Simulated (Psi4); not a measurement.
# NO (nitric oxide) at UCAM-B3LYP/def2-TZVPPD

What is the energy change on altering one bond length of NO (nitric oxide) at UCAM-B3LYP/def2-TZVPPD? 

The calculation is run with Psi4 1.11.

4 further runs of the same task are left out: 3 that didn't finish, 1 set aside as unsound or not needed.

**The experiment to reproduce.**

From NIST CCCBDB, for the gas: dipole moment 0.15 D.

The runs below are set against these values where they give the same quantity.

## Step 1: Starting point

NO: 2 atoms, total charge 0, spin state doublet. SMILES: `[N]=O`. Geometry: relaxed at PBE0-D4/def2-TZVP.

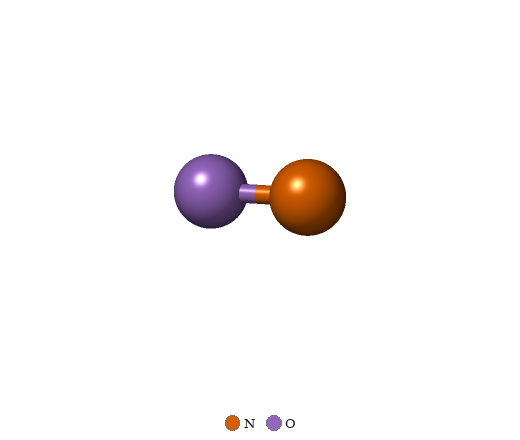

Viewed from a chosen angle; nitrogen orange, oxygen purple.

## Step 2: Energy and forces at UCAM-B3LYP/def2-TZVPPD

no.json

```json
{
  "schema_name": "qcschema_input",
  "schema_version": 1,
  "molecule": {
    "schema_name": "qcschema_molecule",
    "schema_version": 2,
    "symbols": ["N", "O"],
    "geometry": [-0.91390935, 0.33453822, -0.46107428, 0.91390935, -0.33453822, 0.46107428],
    "molecular_charge": 0,
    "molecular_multiplicity": 2,
    "fix_symmetry": "c1"
  },
  "driver": "gradient",
  "model": {
    "method": "cam-b3lyp",
    "basis": "def2-TZVPPD"
  },
  "keywords": {
    "reference": "uks",
    "puream": true,
    "e_convergence": 1e-09,
    "d_convergence": 1e-08,
    "scf_type": "pk",
    "dft_radial_points": 99,
    "dft_spherical_points": 590,
    "maxiter": 100,
    "scf_properties": ["LOWDIN_CHARGES", "QUADRUPOLE", "DIPOLE"]
  }
}
```

On the command line:

```console
$ psi4 --qcschema no.json -n 1 --memory 2200MB
```

stdout:

```text
Psi4 1.11 release

gradient() will perform analytic gradient computation.

   => Loading Basis Set <=

    Name: DEF2-TZVPPD
    Role: ORBITAL
    Keyword: BASIS

         ---------------------------------------------------------
                                   SCF
                              UKS Reference
                        1 Threads,   2098 MiB Core
         ---------------------------------------------------------

  ==> Geometry <==

    Molecular point group: c1
    Full point group: C_inf_v

    Geometry (in Bohr), charge = 0, multiplicity = 2:

       Center              X                  Y                   Z               Mass
    ------------   -----------------  -----------------  -----------------  -----------------
         N           -0.000000000000     0.000000000000    -1.148416126589    14.003074004430
         O            0.000000000000    -0.000000000000     1.005404304492    15.994914619570

  Running in c1 symmetry.

  Rotational constants: A = ************  B =      1.73805  C =      1.73805 [cm^-1]
  Rotational constants: A = ************  B =  52105.40489  C =  52105.40489 [MHz]
  Nuclear repulsion =   26.000310514228101

  Charge       = 0
  Multiplicity = 2
  Electrons    = 15
  Nalpha       = 8
  Nbeta        = 7

  ==> Algorithm <==

  SCF Algorithm Type is PK.
  DIIS enabled.
  MOM disabled.
  Fractional occupation disabled.
  Guess Type is SAD.
  Energy threshold   = 1.00e-09
  Density threshold  = 1.00e-08
  Integral threshold = 1.00e-12

  ==> Primary Basis <==

  Basis Set: DEF2-TZVPPD
    Blend: DEF2-TZVPPD
    Number of shells: 27
    Number of basis functions: 77
    Number of Cartesian functions: 89
    Spherical Harmonics?: true
    Max angular momentum: 3

  ==> DFT Potential <==

   => LibXC <=

    Version 7.1.2

   => Composite Functional: CAM-B3LYP <=

    CAM-B3LYP Hyb-GGA Exchange-Correlation Functional

    Deriv               =              1
    GGA                 =           TRUE
    Meta                =          FALSE

    Exchange Hybrid     =           TRUE
    MP2 Hybrid          =          FALSE

   => Exchange Functionals <=

    0.3500         Becke 88 [omega = 0.3300]
    0.4600   Short-range recipe for B88 functional - erf [omega = 0.3300]

   => Exact (HF) Exchange <=

    0.4600            HF,LR [omega = 0.3300]
    0.1900               HF

   => Correlation Functionals <=

    0.1900   Vosko, Wilk & Nusair (VWN5)
    0.8100   Lee, Yang & Parr

   => LibXC Density Thresholds  <==

    XC_HYB_GGA_XC_CAM_B3LYP:  1.00E-14

   => Molecular Quadrature <=

    Radial Scheme          =       TREUTLER
    Pruning Scheme         =           NONE
    Nuclear Scheme         =       TREUTLER

    Blocking Scheme        =         OCTREE
    BS radius alpha        =              1
    Pruning alpha          =              1
    Radial Points          =             99
    Spherical Points       =            590
    Total Points           =         115273
    Total Blocks           =            942
    Max Points             =            256
    Max Functions          =             77
    Weights Tolerance      =       1.00E-15

  ==> Integral Setup <==

  Using in-core PK algorithm.
   Calculation information:
      Number of atoms:                   2
      Number of AO shells:              27
      Number of primitives:             45
      Number of atomic orbitals:        89
      Number of basis functions:        77

      Integral cutoff                 1.00e-12
      Number of threads:                 1

  Performing in-core PK
  Using 13531518 doubles for integral storage.
  We computed 71245 shell quartets total.
  Whereas there are 71631 unique shell quartets.

  Computing range-separated integrals for PK
  We computed 71245 wK shell quartets total.
  Whereas there are 71631 wK unique shell quartets.

  ==> DiskJK: Disk-Based J/K Matrices <==

    J tasked:                  Yes
    K tasked:                  Yes
    wK tasked:                 Yes
    Omega:               3.300E-01
    Memory [MiB]:             1333
    Schwarz Cutoff:          1E-12

  Cached 100.0% of DFT collocation blocks in 0.234 [GiB].

  Minimum eigenvalue in the overlap matrix is 2.8987434836E-04.
  Reciprocal condition number of the overlap matrix is 5.1182637196E-05.
    Using symmetric orthogonalization.

  ==> Pre-Iterations <==

  SCF Guess: Superposition of Atomic Densities via on-the-fly atomic UHF (no occupation information).

   -------------------------
    Irrep   Nso     Nmo
   -------------------------
     A         77      77
   -------------------------
    Total      77      77
   -------------------------

  ==> Iterations <==

                        Total Energy        Delta E     RMS |[F,P]|

   @UKS iter SAD:  -129.41402805956869   -1.29414e+02   0.00000e+00
   @UKS iter   1:  -129.88282509091925   -4.68797e-01   3.12660e-03 DIIS/ADIIS
   @UKS iter   2:  -129.89499306383934   -1.21680e-02   2.21119e-03 DIIS/ADIIS
   @UKS iter   3:  -129.90127738223038   -6.28432e-03   1.13323e-03 DIIS/ADIIS
   @UKS iter   4:  -129.90371506847899   -2.43769e-03   1.87059e-04 DIIS/ADIIS
   @UKS iter   5:  -129.90380341581360   -8.83473e-05   3.82769e-05 DIIS
   @UKS iter   6:  -129.90381051257754   -7.09676e-06   1.17026e-05 DIIS
   @UKS iter   7:  -129.90381286482514   -2.35225e-06   5.46331e-06 DIIS
   @UKS iter   8:  -129.90381351167593   -6.46851e-07   2.10449e-06 DIIS
   @UKS iter   9:  -129.90381360911957   -9.74436e-08   7.67068e-07 DIIS
   @UKS iter  10:  -129.90381362234561   -1.32260e-08   1.90101e-07 DIIS
   @UKS iter  11:  -129.90381362290478   -5.59169e-10   1.87905e-08 DIIS
   @UKS iter  12:  -129.90381362290807   -3.29692e-12   2.04751e-09 DIIS
  Energy and wave function converged.

  ==> Post-Iterations <==

   Electrons on quadrature grid:
      Nalpha   =    7.9999999994 ; deviation = -5.630e-10
      Nbeta    =    7.0000000005 ; deviation = 5.055e-10
      Ntotal   =   14.9999999999 ; deviation = -5.749e-11

   @Spin Contamination Metric:   3.503281644E-03
   @S^2 Expected:                7.500000000E-01
   @S^2 Observed:                7.535032816E-01
   @S   Expected:                5.000000000E-01
   @S   Observed:                5.000000000E-01

    Orbital Energies [Eh]
    ---------------------

    Alpha Occupied:

       1A    -19.345767     2A    -14.534887     3A     -1.343071
       4A     -0.769873     5A     -0.624336     6A     -0.591043
       7A     -0.566642     8A     -0.290194

    Alpha Virtual:

       9A     -0.049964    10A      0.071088    11A      0.090755
      12A      0.092342    13A      0.094376    14A      0.165196
      15A      0.310761    16A      0.310845    17A      0.341604
      18A      0.346941    19A      0.363762    20A      0.414183
      21A      0.459851    22A      0.460108    23A      0.465505
      24A      0.498439    25A      0.498718    26A      0.510149
      27A      0.510540    28A      0.579127    29A      0.725030
      30A      0.873522    31A      0.901349    32A      0.901381
      33A      1.170890    34A      1.221585    35A      1.223182
      36A      1.366078    37A      1.367278    38A      1.658660
      39A      1.777671    40A      1.778538    41A      1.970882
      42A      1.980182    43A      2.209525    44A      2.214083
      45A      2.219140    46A      2.305793    47A      2.597752
      48A      2.964182    49A      2.968577    50A      3.225768
      51A      3.842302    52A      3.843171    53A      3.845488
      54A      3.845858    55A      3.864858    56A      4.212389
      57A      4.214236    58A      4.574396    59A      4.578976
      60A      4.757255    61A      4.813187    62A      4.816629
      63A      5.121308    64A      5.121398    65A      5.405045
      66A      5.637383    67A      5.638318    68A      6.358976
      69A      6.360819    70A      6.489394    71A      6.491913
      72A      6.981688    73A      6.984470    74A      7.177646
      75A      7.368976    76A     31.937791    77A     43.983325

    Beta Occupied:

       1A    -19.335199     2A    -14.518778     3A     -1.321833
       4A     -0.730885     5A     -0.581120     6A     -0.544935
       7A     -0.540888

    Beta Virtual:

       8A     -0.034460     9A      0.005547    10A      0.071888
      11A      0.091143    12A      0.094856    13A      0.095646
      14A      0.165777    15A      0.313432    16A      0.313501
      17A      0.348470    18A      0.357233    19A      0.365614
      20A      0.419315    21A      0.462326    22A      0.472984
      23A      0.474574    24A      0.501040    25A      0.501245
      26A      0.512360    27A      0.525228    28A      0.588640
      29A      0.737320    30A      0.877167    31A      0.903332
      32A      0.917162    33A      1.174808    34A      1.247555
      35A      1.247679    36A      1.371012    37A      1.396882
      38A      1.671354    39A      1.799544    40A      1.799584
      41A      1.987529    42A      2.015849    43A      2.222755
      44A      2.242162    45A      2.253596    46A      2.313734
      47A      2.608408    48A      2.974570    49A      3.002780
      50A      3.239584    51A      3.866275    52A      3.866399
      53A      3.881678    54A      3.889190    55A      3.889249
      56A      4.218179    57A      4.248571    58A      4.637123
      59A      4.638642    60A      4.777048    61A      4.823857
      62A      4.859302    63A      5.145622    64A      5.145630
      65A      5.423273    66A      5.657140    67A      5.657281
      68A      6.396183    69A      6.396209    70A      6.496796
      71A      6.526459    72A      6.986490    73A      7.015750
      74A      7.197212    75A      7.379489    76A     31.954949
      77A     43.994013

    Final Occupation by Irrep:
              A
    DOCC [     7 ]
    SOCC [     1 ]
    NA   [     8 ]
    NB   [     7 ]

  @UKS Final Energy:  -129.90381362290807

   => Energetics <=

    Nuclear Repulsion Energy =             26.0003105142281008
    One-Electron Energy =                -228.3763285671340668
    Two-Electron Energy =                  83.8061900253484851
    DFT Exchange-Correlation Energy =     -11.3339855953505850
    Empirical Dispersion Energy =           0.0000000000000000
    VV10 Nonlocal Energy =                  0.0000000000000000
    Total Energy =                       -129.9038136229080749

  UHF NO Occupations:
  HONO-2 :    6  A 1.9994569
  HONO-1 :    7  A 1.9990621
  HONO-0 :    8  A 1.0000000
  LUNO+0 :    9  A 0.0009379
  LUNO+1 :   10  A 0.0005431
  LUNO+2 :   11  A 0.0001434
  LUNO+3 :   12  A 0.0001100

Computation Completed

Properties will be evaluated at   0.000000,   0.000000,   0.000000 [a0]

Properties computed using the SCF density matrix

 Multipole Moments:

 ------------------------------------------------------------------------------------
     Multipole            Electronic (a.u.)      Nuclear  (a.u.)        Total (a.u.)
 ------------------------------------------------------------------------------------

 L = 1.  Multiply by 2.5417464519 to convert [e a0] to [Debye]
 Dipole X            :          0.0000000            0.0000000            0.0000000
 Dipole Y            :          0.0000000           -0.0000000            0.0000000
 Dipole Z            :          0.0436415            0.0043215            0.0479631
 Magnitude           :                                                    0.0479631

 L = 2.  Multiply by 1.3450342976 to convert [e a0^2] to [Debye ang]
 Quadrupole XX       :         -7.8901918            0.0000000           -7.8901918
 Quadrupole XY       :          0.3365075           -0.0000000            0.3365075
 Quadrupole XZ       :         -0.0000000            0.0000000           -0.0000000
 Quadrupole YY       :         -7.3953366            0.0000000           -7.3953366
 Quadrupole YZ       :         -0.0000000           -0.0000000           -0.0000000
 Quadrupole ZZ       :        -25.8463381           17.3187197           -8.5276184
 Traceless XX        :          5.8204303           -5.7729066            0.0475238
 Traceless YY        :          6.3152856           -5.7729066            0.5423790
 Traceless ZZ        :        -12.1357159           11.5458131           -0.5899028

 ------------------------------------------------------------------------------------
  Lowdin Charges: (a.u.)
   Center  Symbol    Alpha    Beta     Spin     Total
       1     N     3.79962  3.16708  0.63253  0.03330
       2     O     4.20038  3.83292  0.36747 -0.03330

  Total alpha =  8.00000, Total beta =  7.00000, Total charge = -0.00000

	total time  =         18 seconds =       0.30 minutes

         ------------------------------------------------------------
                                   SCF GRAD
         ------------------------------------------------------------

  ==> Geometry <==

    Molecular point group: c1
    Full point group: C_inf_v

    Geometry (in Bohr), charge = 0, multiplicity = 2:

       Center              X                  Y                   Z               Mass
    ------------   -----------------  -----------------  -----------------  -----------------
         N           -0.000000000000     0.000000000000    -1.148416126589    14.003074004430
         O            0.000000000000    -0.000000000000     1.005404304492    15.994914619570

  Nuclear repulsion =   26.000310514228101

  ==> Basis Set <==

  Basis Set: DEF2-TZVPPD
    Blend: DEF2-TZVPPD
    Number of shells: 27
    Number of basis functions: 77
    Number of Cartesian functions: 89
    Spherical Harmonics?: true
    Max angular momentum: 3

  ==> DirectJKGrad: Integral-Direct SCF Gradients <==

    Gradient:                    1
    J tasked:                  Yes
    K tasked:                  Yes
    wK tasked:                 Yes
    Omega:               3.300E-01
    Integrals threads:           1
    Schwarz Cutoff:          1E-12

  ==> DFT Potential <==

   => LibXC <=

    Version 7.1.2

   => Composite Functional: CAM-B3LYP <=

    CAM-B3LYP Hyb-GGA Exchange-Correlation Functional

    Deriv               =              1
    GGA                 =           TRUE
    Meta                =          FALSE

    Exchange Hybrid     =           TRUE
    MP2 Hybrid          =          FALSE

   => Exchange Functionals <=

    0.3500         Becke 88 [omega = 0.3300]
    0.4600   Short-range recipe for B88 functional - erf [omega = 0.3300]

   => Exact (HF) Exchange <=

    0.4600            HF,LR [omega = 0.3300]
    0.1900               HF

   => Correlation Functionals <=

    0.1900   Vosko, Wilk & Nusair (VWN5)
    0.8100   Lee, Yang & Parr

   => LibXC Density Thresholds  <==

    XC_HYB_GGA_XC_CAM_B3LYP:  1.00E-14

   => Molecular Quadrature <=

    Radial Scheme          =       TREUTLER
    Pruning Scheme         =           NONE
    Nuclear Scheme         =       TREUTLER

    Blocking Scheme        =         OCTREE
    BS radius alpha        =              1
    Pruning alpha          =              1
    Radial Points          =             99
    Spherical Points       =            590
    Total Points           =         115273
    Total Blocks           =            942
    Max Points             =            256
    Max Functions          =             77
    Weights Tolerance      =       1.00E-15

  -Total Gradient:
     Atom            X                  Y                   Z
    ------   -----------------  -----------------  -----------------
       1       -0.000000000000    -0.000000000000    -0.001752974301
       2       -0.000000000000    -0.000000000000     0.001753066036

	total time  =         11 seconds =       0.18 minutes

    Psi4 run time: 0:00:29.18
```

The result, in JSON:

```text
{
 "driver": "gradient",
 "model": {
  "method": "cam-b3lyp",
  "basis": "def2-TZVPPD"
 },
 "success": true,
 "return_result": [-9.248848054208776e-14, -8.802993277860376e-14, -0.0017529743014357835, -2.4094726644180738e-14, -7.817812546997395e-14, 0.0017530660359956762],
 "properties": {
  "calcinfo_nbasis": 77,
  "calcinfo_nmo": 77,
  "calcinfo_nalpha": 8,
  "calcinfo_nbeta": 7,
  "calcinfo_natom": 2,
  "nuclear_repulsion_energy": 26.0003105142281,
  "return_energy": -129.90381362290807,
  "return_gradient": [-9.248848054208776e-14, -8.802993277860376e-14, -0.0017529743014357835, -2.4094726644180738e-14, -7.817812546997395e-14, 0.0017530660359956762],
  "scf_one_electron_energy": -228.37632856713407,
  "scf_two_electron_energy": 83.80619002534849,
  "scf_xc_energy": -11.333985595350585,
  "scf_dipole_moment": [1.3268898565933023e-11, 2.6224736246981634e-11, 0.047963080690537396],
  "scf_total_energy": -129.90381362290807,
  "scf_total_gradient": [-9.248848054208776e-14, -8.802993277860376e-14, -0.0017529743014357835, -2.4094726644180738e-14, -7.817812546997395e-14, 0.0017530660359956762],
  "scf_iterations": 12
 }
}
```

Wall time 33 s (1 thread of Intel Xeon at 2.50GHz (Skylake/Cascade Lake), shared host); peak memory 0.55 GiB.

[end of part 1 of 2]
